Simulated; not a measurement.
## Single-point calculation of W

System: W (1 atom in the cell).
Method: DFT PBE, scalar-relativistic, plane waves, PAW, no spin polarisation.

The structure derives from an entry of the Crystallography Open Database. It belongs to a series of runs on one base structure; here: band edges of the strained film's bulk. Figures and captions count atoms from 1; the log counts them from 0 in places.

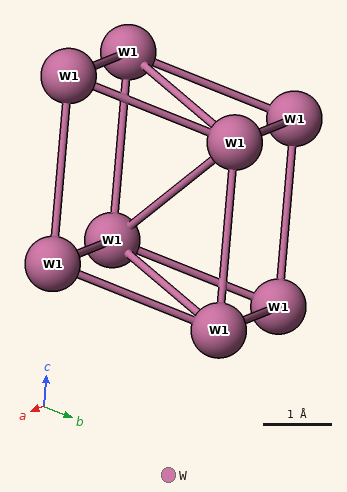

*The input geometry (ball-and-stick view of the reduced cell, seen slightly off an axis; atoms are numbered from 1 in the order of the input). An atom can appear more than once, as a periodic image.*

Near neighbours in the periodic cell (some may lie outside the picture): W has 10 W at 2.73 to 2.81 Å.

Input file:
```yaml
crystal:
  lattice:
    - [2.7762271412, -0.0179351772, 0.4160869195]
    - [-1.4036458897, 2.4311859968, 0.0]
    - [1.7353910229, 1.0019284742, 2.720747706]
  atoms:
    - { symbol: W, position: [0.0, 0.0, 0.0] }
basis:
  ecutwfc: 420
kpoints:
  mp_grid: { grid: [12, 12, 14] }
hamiltonian:
  xc: pbe
scf:
  occupations: { method: gaussian, width: 0.1 }
output:
  forces: true
  stress: true
  eigenvalues: true
```

Hardware: 1 thread of Arm Neoverse V1, 24 GiB of memory available, shared host.

Launched with:
```bash
dft run input.yaml --threads 1 --pin off --max-ram 2560MiB --backend cpu --events-out ev --progress --plain --runs-dir out
```

Output:
```
Engine: dft, aarch64-unknown-linux-gnu
Pseudopotentials: kind: paw
Pseudopotential: W, paw, valence charge 14, recommended cutoff 420 eV (normal), W.paw
Functional definition: PBE
  parameter kappa = 0.804
  parameter beta = 0.06672455060314922
  exchange = pbe_x(kappa = kappa, mu = beta*pi^2/3)
  correlation = pbe_c(beta = beta)
Crystal: 1 atoms, lattice volume = 15.955 Å³
Basis set: ecut = 420 eV, 323 PW (Γ), exchange–correlation on 40×40×48 points (8 copies of the dense FFT grid, shifted against one another)
Bands: 11, of which v1, the nominal top of the filled ones, is band 7 counted from 1 (6 counted from 0)
Symmetry: 4 space group operations
Space group: C2/m (ITA 12), of the structure as read, at distance tolerance 2.5e-5 Å
k-points: 554 of 2016
Non-local potential: W, projectors of the file, l = 0: 3, l = 1: 2, l = 2: 2, l = 3: 1
PAW form: soft (Blöchl's): semilocal exchange-correlation on the pseudo side does not see the compensation charge
PAW one-centre angular grid: W, 590 points (default); XC on 64 Gauss nodes
Initial density: superposition of atomic densities (neutral atoms: chi_scale 0, normalization atom), corrected by the library's trained network
Initial wavefunctions: pseudopotential atomic-orbital guess
Functional: x = pbe(κ = 0.804, μ = 0.2195149727645171), c = pbe(β = 0.06672455060314922)
SCF iter   1: F=—  HF=-10384.486772 eV  |F-HF|=—  |Δ(HF+E_count)|=         —  Δρ=3.32e-3  dr2=4.87e-4  ethr=1.77e-3  ⟨swp⟩=5.0  Hψ=32339  notcnv=0
preconditioner: auto → none  [metal: Δε(μ)=0.011 eV  Ē_g=8.896 eV  σ=0.100 eV  W_gap=0.06  n_scr=2 (ndim 8)  ℏωp=22.8 eV  f_vac=0.000  D(μ)=0.55/eV (n_scr^D=0)  sad-step TF]
SCF iter   2: F=—  HF=-10384.486610 eV  |F-HF|=—  |Δ(HF+E_count)|=   1.62e-4  Δρ=1.99e-3  dr2=1.87e-4  ethr=3.48e-6  ⟨swp⟩=2.0  Hψ=12108  notcnv=0
SCF iter   3: F=—  HF=-10384.486702 eV  |F-HF|=—  |Δ(HF+E_count)|=   9.18e-5  Δρ=3.89e-4  dr2=2.03e-5  ethr=1.33e-6  ⟨swp⟩=2.6  Hψ=9631  notcnv=0
SCF iter   4: F=—  HF=-10384.486693 eV  |F-HF|=—  |Δ(HF+E_count)|=   9.34e-6  Δρ=1.42e-4  dr2=1.88e-6  ethr=1.45e-7  ⟨swp⟩=2.9  Hψ=9684  notcnv=0
SCF iter   5: F=—  HF=-10384.486692 eV  |F-HF|=—  |Δ(HF+E_count)|=   4.46e-7  Δρ=4.29e-5  dr2=2.19e-7  ethr=1.34e-8  ⟨swp⟩=2.0  Hψ=9669  notcnv=0
SCF iter   6: F=-10384.486692 eV  HF=-10384.486692 eV  |F-HF|=1.75e-8  |Δ(HF+E_count)|=   9.53e-8  Δρ=1.36e-5  dr2=2.12e-8  ethr=7.14e-10  ⟨swp⟩=5.1  Hψ=27136  notcnv=0
SCF 1 converged in 6 iterations: F = -10384.486692 eV  dr2 = 2.12e-8
  greatest PAW one-centre occupation: 1.000 electrons in one spin orbital (limit 2), on the W atom at site 0 (counted from 0), in its partial waves of l = 0
```

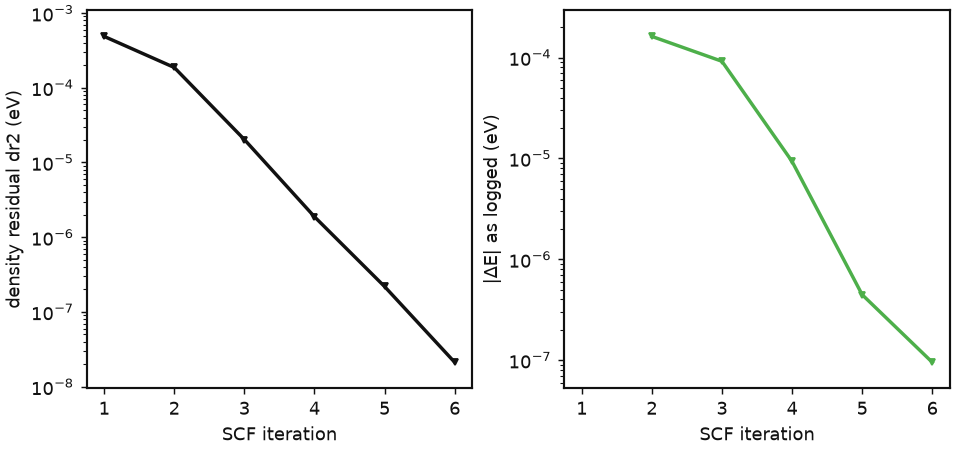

*Convergence of the self-consistent field: density residual dr2 and size of the energy change against the SCF iteration.*

The residual falls at every step.

```
SCF converged after 6 iterations
Free energy (F): -10384.486692 eV
Harris-Foulkes:  -10384.486692 eV  (|F-HF|=1.75e-8)
Internal energy: -10384.483945 eV  (E = F + TS)
E sigma→0 (E₀):  -10384.485319 eV
Entropy (-TS):   -0.002747 eV (-2.747 meV/atom)
Fermi energy:    22.391057 eV
--- Per-component energies (eV) ---
  E_band       = -83.107486
  E_kinetic    = 450.667990
  E_local      = -608.747822  (includes V_loc(G=0)·N_el)
  E_nonlocal   = 0.704156
  E_hartree    = 219.141247
  E_xc         = -267.092018
  E_vxc        = -238.998178  (∫ρ·V_xc dr)
  E_paw        = -8562.547952  (= ΣΔE_a)
  E_vpaw       = -125.012217  (= ΣTr[D̂ρ^β])
  E_aug_tail   = -0.000062  (compensation charges beyond the density's cutoff)
  E_ewald      = -1616.609484
  E_smearing   = -0.002747  (= −TS)
  E_closure    = 0.000000  (closes the sum)
  Σ components = -10384.486692   (vs F -10384.486692, Δ=0.00e0)
--- Forces (eV/Å), atoms counted from 1 ---
  atom   1  W      0.00000000     0.00000000     0.00000000
  max |Σ_I F_I| component: 2.47e-32 eV/Å
--- Stress (GPa, compression-positive) ---
        2.271503     -20.180414      -1.393502
      -20.180414      25.573838      -0.804539
       -1.393502      -0.804539      -0.219843
  P = ⅓ Tr σ = 9.2085 GPa (92.085 kbar)
--- Band table (eV; the first three rows and the last of 554) ---
  k-point 0: bands = ["-51.6169", "-15.3693", "-15.2129", "-15.0772", "12.8770", "19.7599", "22.1657", "22.6907", "22.8244", "26.0490", "35.7702"]
  k-point 1: bands = ["-51.6104", "-15.3646", "-15.2870", "-15.0939", "13.1025", "19.8395", "22.3830", "22.4794", "22.7222", "25.9029", "36.0504"]
  k-point 2: bands = ["-51.5921", "-15.4911", "-15.3512", "-15.1405", "13.7321", "20.0394", "22.0269", "22.4462", "23.0230", "25.5368", "36.6583"]
  k-point 553: bands = ["-51.5227", "-16.4863", "-15.3054", "-15.1593", "16.0896", "20.8049", "21.9465", "22.6018", "24.9193", "28.0475", "31.9831"]
```

Summary:

| quantity | value |
| --- | --- |
| outcome | converged |
| space group (tolerance 0.01 Å) | C2/m (12) |
| electrons treated | 14 |
| free energy | −10384.4867 eV |
| Fermi energy | 22.391 eV |
| gap on the k-point mesh | none (metallic) |
| pressure | 9.21 GPa |
| largest force (length of the vector) | under 0.001 eV/Å |
| wall time | 6.3 s |
| peak memory | 0.36 GiB |

Notes:

Spin–orbit coupling is left out, which matters for W.
